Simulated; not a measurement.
The input:

```
crystal:
  lattice:
    - [3.89, 0.0, 0.0]
    - [0.0, 3.89, 0.0]
    - [0.0, 0.0, 3.89]
  atoms:
    - { symbol: Nb, position: [0.0, 0.0, 0.0] }
    - { symbol: Ir, position: [0.0, 0.5, 0.5] }
    - { symbol: Ir, position: [0.5, 0.0, 0.5] }
    - { symbol: Ir, position: [0.5, 0.5, 0.0] }
kpoints:
  mp_grid: { grid: [9, 9, 9] }
  band_path:
    path:
      - [0.0, 0.0, 0.0]
      - [0.0, 0.5, 0.0]
      - [0.5, 0.5, 0.0]
      - [0.0, 0.0, 0.0]
      - [0.5, 0.5, 0.5]
      - [0.0, 0.5, 0.0]
      - [0.5, 0.5, 0.5]
      - [0.5, 0.5, 0.0]
    npoints: 8
scf:
  occupations: { method: fermi_dirac, width: 0.05 }
hamiltonian:
  xc: pbe
  pseudopotentials: { kind: all_electron, datasets: crystal }
output:
  forces: true
  stress: true
  eigenvalues: true
  efg: { contact_densities: true }
```

What does the calculation give for the electronic structure? The path is Γ–X–M–Γ–R–X–R–M.

A metal: 5 bands cross the Fermi level along this path. Bands cross the Fermi level on every line of the path. At M the nearest levels lie 1.04 eV below and 0.86 eV above the Fermi level.

The cell is at 8 GPa in this functional. Spin-orbit coupling is left out, which matters for Ir.

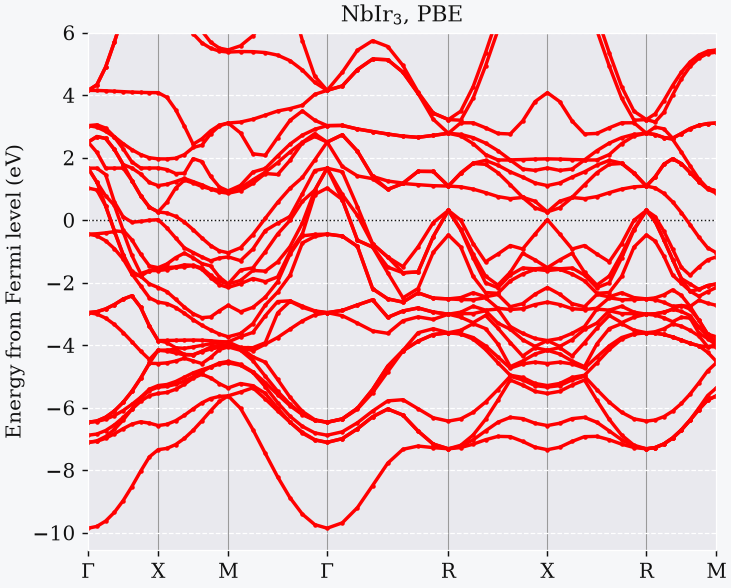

Band structure. Energies are counted from the Fermi level. The path runs straight from each named point to the next.

Time and hardware: the run behind this (4 atoms in its input) took 65 s of wall time on one thread (processor not recorded). The program was a development build.
